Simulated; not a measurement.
# Molecular dynamics, with input and output: C₃H₃AlOSe (part 1 of 2)

System: C₃H₃AlOSe, SMILES O=[CH][AlH][C]#C[SeH].
Method: UKS revPBE/6-31G*.

The geometry comes from this level: PBE0-D4/def2-TZVP. Figures and captions count atoms from 1; the log counts them from 0 in places.

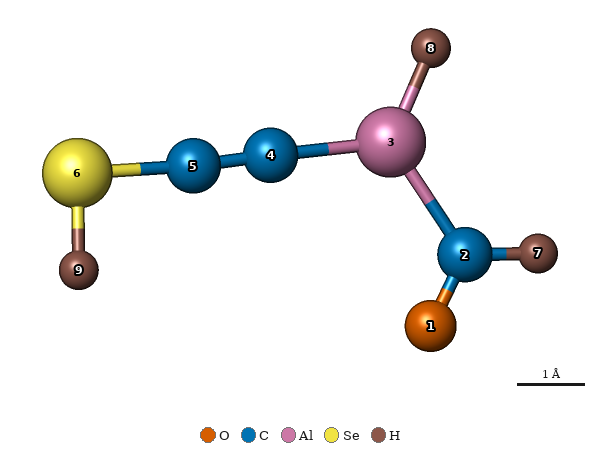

**Figure 1.** The input geometry (ball-and-stick view, seen at a tilt; atoms are numbered from 1 in the order of the input). Sticks mark near contacts. Bond lengths as drawn: Al–C 1.89 to 2.03 Å, Al–H 1.58 Å, C–C 1.22 Å, C–H 1.12 Å, C–O 1.21 Å, C–Se 1.81 Å and H–Se 1.47 Å.

Summary:

| quantity | value |
| --- | --- |
| outcome | finished |
| mean temperature over the second half | 407 K |
| trajectory | 20 steps, 40 fs |
| ensemble | nvt_langevin |
| temperature in the input | 500 K |
| time step | 2 fs |
| potential energy (last step) | −77133.7002 eV |
| SCF solution under orbital rotations (last step) | stable |
| largest force (length of the vector) (last step) | 5.351 eV/Å |
| dipole moment (last step) | 1.92 D |
| hardware | 4 threads of Arm Neoverse V2, 23 GiB of memory available, shared host |
| wall time | 44 s (CPU time 2.8 min) |
| peak memory | 0.5 GiB |

So short a trajectory is not equilibrated. The logged temperature at the start can lie below the typed one, since it is counted over all degrees of freedom.

The input:
```yaml
crystal:
  periodic: [false, false, false]
  atoms:
    - {symbol: O, position_ang: [0.095969, -0.877177, -2.398916]}
    - {symbol: C, position_ang: [-0.671324, -1.519127, -1.719035]}
    - {symbol: Al, position_ang: [-0.879377, -1.093974, 0.252898]}
    - {symbol: C, position_ang: [0.074722, 0.402062, 0.896872]}
    - {symbol: C, position_ang: [0.700742, 1.374374, 1.284025]}
    - {symbol: Se, position_ang: [1.586054, 2.798448, 1.975178]}
    - {symbol: H, position_ang: [-1.245087, -2.345612, -2.214442]}
    - {symbol: H, position_ang: [-1.789169, -1.971580, 1.204654]}
    - {symbol: H, position_ang: [2.215970, 3.186284, 0.701665]}
basis:
  gaussian: {orbitals: "6-31G*"}
magnetization: {spin_polarized: true, initial_magnetization: 0}
hamiltonian: {xc: {name: revPBE}}
md: {timestep: 2 fs, n_steps: 20, ensemble: nvt_langevin, temperature: 500, initial_velocities: maxwell_boltzmann, friction: 0.01, seed: 189}
```

Run as:
```bash
dft run in.yaml --threads 4 --pin off --events-out ev --progress --plain --max-ram 10444MiB
```

The program's output:
```
Functional definition: revPBE
  name "revPBE"
  cite "Zhang & Yang, Phys. Rev. Lett. 80, 890 (1998) doi:10.1103/PhysRevLett.80.890"
  cite "Perdew, Burke & Ernzerhof, Phys. Rev. Lett. 77, 3865 (1996) doi:10.1103/PhysRevLett.77.3865"
  parameter kappa = 1.245
  parameter beta = 0.06672455060314922
  exchange = pbe_x(kappa = kappa, mu = beta*pi^2/3)
  correlation = pbe_c(beta = beta)
1324 factors; their error is unknown
mean field evaluation 1: about -77122.4327 eV, gradient 4.8e1 eV
mean field evaluation 2: about -77014.5530 eV, gradient 1.3e2 eV
mean field evaluation 4: about -77133.1289 eV, gradient 1.2e1 eV
mean field evaluation 8: about -77134.0818 eV, gradient 3.4e-1 eV
mean field evaluation 16: about -77134.0018 eV, gradient 3.2e-3 eV
mean field -77134.00177682 eV, -2834.6222819937 hartree, gradient 4.1e-5 eV, S^2 0.000000; 2 other end points of the search recorded, 0 dependent functions left out
the calculation of the forces begins
reference -77134.00183693 eV, -2834.6222842028 hartree; 38, 38 occupied and 82, 82 virtual orbitals, 1324 factors
md step     0: t =     0.00 fs  T =   444.4 K  F+E_penalty+E_count = -77134.00177682 eV  E_kin = 0.517040 eV  (60 SCF iters)
these checks for a lower state are left out or cut short: starts, cluster_reference, orbital_swaps, neighbouring_geometries, increment
1324 factors; their error is unknown
mean field evaluation 32: about -77133.8850 eV, gradient 2.2e-1 eV
mean field -77133.88509998 eV, -2834.6179941991 hartree, gradient 2.6e-5 eV, S^2 0.000000; 0 other end points of the search recorded, 0 dependent functions left out
[... from here on the field's lines of each further geometry are left out, up to the last ...]
md step     1: t =     2.00 fs  T =   359.6 K  F+E_penalty+E_count = -77133.88509998 eV  E_kin = 0.418394 eV  (36 SCF iters)
md step     2: t =     4.00 fs  T =   349.2 K  F+E_penalty+E_count = -77133.81738471 eV  E_kin = 0.406187 eV  (36 SCF iters)
md step     3: t =     6.00 fs  T =   339.8 K  F+E_penalty+E_count = -77133.81128428 eV  E_kin = 0.395255 eV  (38 SCF iters)
md step     4: t =     8.00 fs  T =   273.0 K  F+E_penalty+E_count = -77133.69537633 eV  E_kin = 0.317603 eV  (37 SCF iters)
md step     5: t =    10.00 fs  T =   266.5 K  F+E_penalty+E_count = -77133.62583186 eV  E_kin = 0.309998 eV  (37 SCF iters)
md step     6: t =    12.00 fs  T =   312.4 K  F+E_penalty+E_count = -77133.74028279 eV  E_kin = 0.363393 eV  (37 SCF iters)
md step     7: t =    14.00 fs  T =   432.9 K  F+E_penalty+E_count = -77133.80467253 eV  E_kin = 0.503660 eV  (38 SCF iters)
md step     8: t =    16.00 fs  T =   272.0 K  F+E_penalty+E_count = -77133.54881464 eV  E_kin = 0.316450 eV  (37 SCF iters)
md step     9: t =    18.00 fs  T =   287.4 K  F+E_penalty+E_count = -77133.47210868 eV  E_kin = 0.334366 eV  (37 SCF iters)
md step    10: t =    20.00 fs  T =   532.8 K  F+E_penalty+E_count = -77133.78594653 eV  E_kin = 0.619881 eV  (36 SCF iters)
md step    11: t =    22.00 fs  T =   516.3 K  F+E_penalty+E_count = -77133.80040061 eV  E_kin = 0.600580 eV  (37 SCF iters)
md step    12: t =    24.00 fs  T =   332.9 K  F+E_penalty+E_count = -77133.50754484 eV  E_kin = 0.387287 eV  (38 SCF iters)
md step    13: t =    26.00 fs  T =   230.7 K  F+E_penalty+E_count = -77133.36148486 eV  E_kin = 0.268412 eV  (38 SCF iters)
md step    14: t =    28.00 fs  T =   336.4 K  F+E_penalty+E_count = -77133.47686866 eV  E_kin = 0.391310 eV  (38 SCF iters)
md step    15: t =    30.00 fs  T =   432.6 K  F+E_penalty+E_count = -77133.63020820 eV  E_kin = 0.503258 eV  (39 SCF iters)
md step    16: t =    32.00 fs  T =   440.9 K  F+E_penalty+E_count = -77133.63843510 eV  E_kin = 0.512907 eV  (37 SCF iters)
md step    17: t =    34.00 fs  T =   402.8 K  F+E_penalty+E_count = -77133.63657231 eV  E_kin = 0.468569 eV  (36 SCF iters)
md step    18: t =    36.00 fs  T =   382.3 K  F+E_penalty+E_count = -77133.55956670 eV  E_kin = 0.444697 eV  (36 SCF iters)
md step    19: t =    38.00 fs  T =   373.9 K  F+E_penalty+E_count = -77133.55425666 eV  E_kin = 0.434920 eV  (38 SCF iters)
the calculation of the forces begins
reference -77133.70018975 eV, -2834.6111988734 hartree; 38, 38 occupied and 82, 82 virtual orbitals, 1324 factors
1324 factors; their error is unknown
mean field evaluation 192: about -77133.7001 eV, gradient 5.7e-5 eV
mean field -77133.70013010 eV, -2834.6111966815 hartree, gradient 1.5e-5 eV, S^2 0.000000; 3 other end points of the search recorded, 0 dependent functions left out
the calculation of the forces begins
reference -77133.70018975 eV, -2834.6111988734 hartree; 38, 38 occupied and 82, 82 virtual orbitals, 1324 factors
md step    20: t =    40.00 fs  T =   494.6 K  F+E_penalty+E_count = -77133.70013010 eV  E_kin = 0.575445 eV  (62 SCF iters)
```

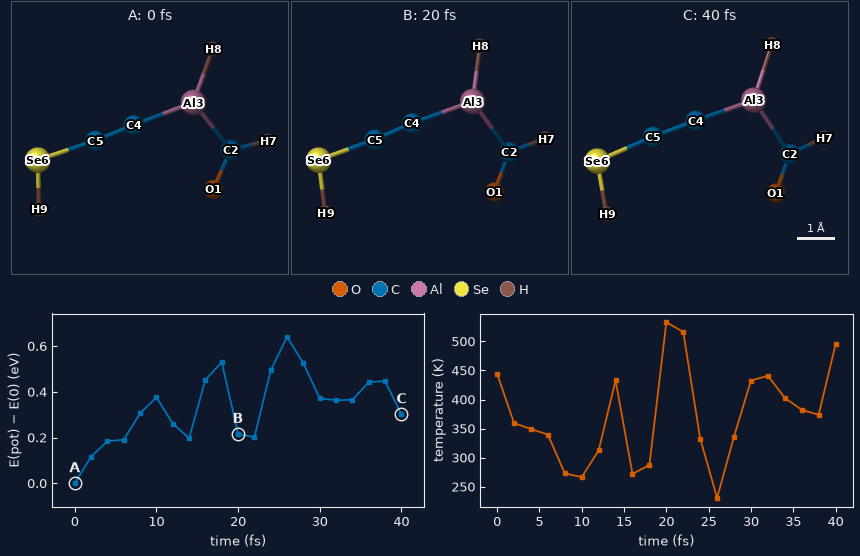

**Figure 2.** Frames of the molecular dynamics (ball-and-stick, seen at a tilt) above the curves, on which the letters mark them. The trajectory kept here has 21 frames over 40 fs. The temperature starts at 444 K, ranges from 231 to 533 K and averages 407 K over the second half. The potential energy ends 0.302 eV above its first value. After an unweighted best fit of the last frame on the first, the root-mean-square displacement is 0.16 Å.

```
Total energy: -77133.70018975 eV, -2834.6111988734 hartree
Atom 0 at     0.100893    -0.947233    -2.593737 Å, force     1.290575     1.480060    -1.228701 eV/Å
Atom 1 at    -0.624594    -1.484684    -1.807077 Å, force    -1.409635    -2.033511     1.731121 eV/Å
Atom 2 at    -0.870692    -1.157154     0.303414 Å, force    -0.141378    -0.880595    -1.224981 eV/Å
Atom 3 at    -0.011263     0.337970     0.956894 Å, force     3.011245     3.964089     1.962782 eV/Å
Atom 4 at     0.739298     1.330965     1.347829 Å, force    -2.788224    -3.108775    -1.579559 eV/Å
Atom 5 at     1.588702     2.843457     1.880330 Å, force     0.231843     0.143928     0.440269 eV/Å
Atom 6 at    -1.091110    -2.491468    -2.139850 Å, force    -0.115100     0.338513     0.079791 eV/Å
Atom 7 at    -1.410357    -2.410078     1.160147 Å, force    -0.060396     0.158232     0.022738 eV/Å
Atom 8 at     1.815437     3.450380     0.534505 Å, force    -0.018930    -0.061940    -0.203461 eV/Å
Dipole moment:    -0.059553     0.290264     0.268835 e Å
```

Trajectory as extended XYZ (Å, eV, eV/Å), 21 frames, from step=0 to step=20:
```
9
Properties=species:S:1:pos:R:3:forces:R:3 step=0 time_fs=0.0 energy=-77134.00178 temperature=444.4
O     0.0960   -0.8772   -2.3989    1.3037   1.0893  -1.1519
C    -0.6713   -1.5191   -1.7190   -0.9409  -0.7662   0.8761
Al   -0.8794   -1.0940    0.2529   -0.0862  -0.0883   0.0166
C     0.0747    0.4021    0.8969   -1.0318  -1.5853  -0.5758
C     0.7007    1.3744    1.2840    0.9448   1.4627   0.5703
Se    1.5861    2.7984    1.9752    0.0218   0.2389   0.5904
H    -1.2451   -2.3456   -2.2144   -0.2798  -0.3690  -0.1405
H    -1.7892   -1.9716    1.2047   -0.1771  -0.1576   0.2413
H     2.2160    3.1863    0.7017    0.2454   0.1756  -0.4265
9
Properties=species:S:1:pos:R:3:forces:R:3 step=1 time_fs=2.0 energy=-77133.88510 temperature=359.6
O     0.1083   -0.8746   -2.4110   -0.3297  -0.3016   0.4350
C    -0.6819   -1.5338   -1.7066    0.8517   1.0475  -0.4314
Al   -0.8775   -1.0827    0.2669    0.0824  -0.1529  -0.2860
C     0.0775    0.4089    0.9110   -2.7322  -4.1838  -1.6186
C     0.6913    1.3605    1.2732    2.7798   4.3615   1.7878
Se    1.5851    2.7969    1.9704    0.1955   0.1548  -0.3123
H    -1.2461   -2.3287   -2.2218   -0.4910  -0.6938  -0.2280
H    -1.7207   -1.9997    1.2178   -0.3062  -0.2606   0.3684
H     2.1971    3.1762    0.6422   -0.0504   0.0289   0.2852
9
Properties=species:S:1:pos:R:3:forces:R:3 step=2 time_fs=4.0 energy=-77133.81739 temperature=349.2
O     0.1213   -0.8703   -2.4240   -1.5482  -1.3444   1.5921
C    -0.6891   -1.5436   -1.6969    1.7817   1.8821  -1.6561
Al   -0.8753   -1.0701    0.2787   -0.1205  -0.6949  -0.4590
C     0.0699    0.4017    0.9183   -2.3116  -3.4654  -1.3369
C     0.6906    1.3580    1.2698    2.5003   3.9572   1.6780
Se    1.5843    2.7938    1.9653    0.3958   0.2528  -0.8589
H    -1.2619   -2.3335   -2.2330   -0.2560  -0.4037   0.0064
H    -1.6618   -2.0403    1.2441   -0.2382  -0.1537   0.2612
H     2.1758    3.1648    0.5915   -0.2034  -0.0300   0.7733
9
Properties=species:S:1:pos:R:3:forces:R:3 step=3 time_fs=6.0 energy=-77133.81128 temperature=339.8
O     0.1301   -0.8686   -2.4372   -2.1971  -1.9127   2.2222
C    -0.6907   -1.5486   -1.6942    1.9224   1.9517  -2.5512
Al   -0.8737   -1.0589    0.2881   -0.6020  -1.6688  -0.5197
C     0.0582    0.3818    0.9200   -0.0610   0.0591  -0.0094
C     0.6990    1.3684    1.2733    0.3554   0.6789   0.4941
Se    1.5843    2.7903    1.9600    0.5337   0.4955  -0.7366
H    -1.2867   -2.3500   -2.2496    0.1974   0.1643   0.4164
H    -1.6112   -2.0988    1.2833   -0.0333   0.1724  -0.0538
H     2.1401    3.1533    0.5735   -0.1155   0.0595   0.7381
9
Properties=species:S:1:pos:R:3:forces:R:3 step=4 time_fs=8.0 energy=-77133.69538 temperature=273.0
O     0.1315   -0.8745   -2.4463   -2.1823  -1.9482   2.2297
C    -0.6844   -1.5498   -1.6985    1.5827   1.7629  -2.6207
Al   -0.8732   -1.0506    0.2958   -1.0324  -2.6066  -0.6256
C     0.0500    0.3606    0.9186    2.0700   3.3885   1.2446
C     0.7110    1.3828    1.2784   -1.7370  -2.5375  -0.6489
Se    1.5849    2.7875    1.9541    0.5907   0.7637  -0.1135
H    -1.3074   -2.3594   -2.2517    0.4677   0.4383   0.5791
H    -1.5633   -2.1586    1.3155    0.1040   0.4728  -0.3119
H     2.0910    3.1437    0.5807    0.1366   0.2661   0.2671
9
Properties=species:S:1:pos:R:3:forces:R:3 step=5 time_fs=10.0 energy=-77133.62583 temperature=266.5
O     0.1264   -0.8850   -2.4500   -1.4792  -1.4519   1.5395
C    -0.6695   -1.5468   -1.7102    0.9030   1.5273  -1.5866
Al   -0.8732   -1.0452    0.3020   -1.2057  -3.1311  -0.7211
C     0.0500    0.3481    0.9199    2.9782   4.8410   1.8053
C     0.7182    1.3902    1.2807   -2.6408  -3.9638  -1.1370
Se    1.5863    2.7861    1.9474    0.5632   0.8825   0.5295
H    -1.3121   -2.3497   -2.2228    0.3811   0.1943   0.2859
H    -1.5148   -2.2023    1.3375    0.1370   0.6383  -0.4384
H     2.0490    3.1417    0.5912    0.3632   0.4634  -0.2772
```
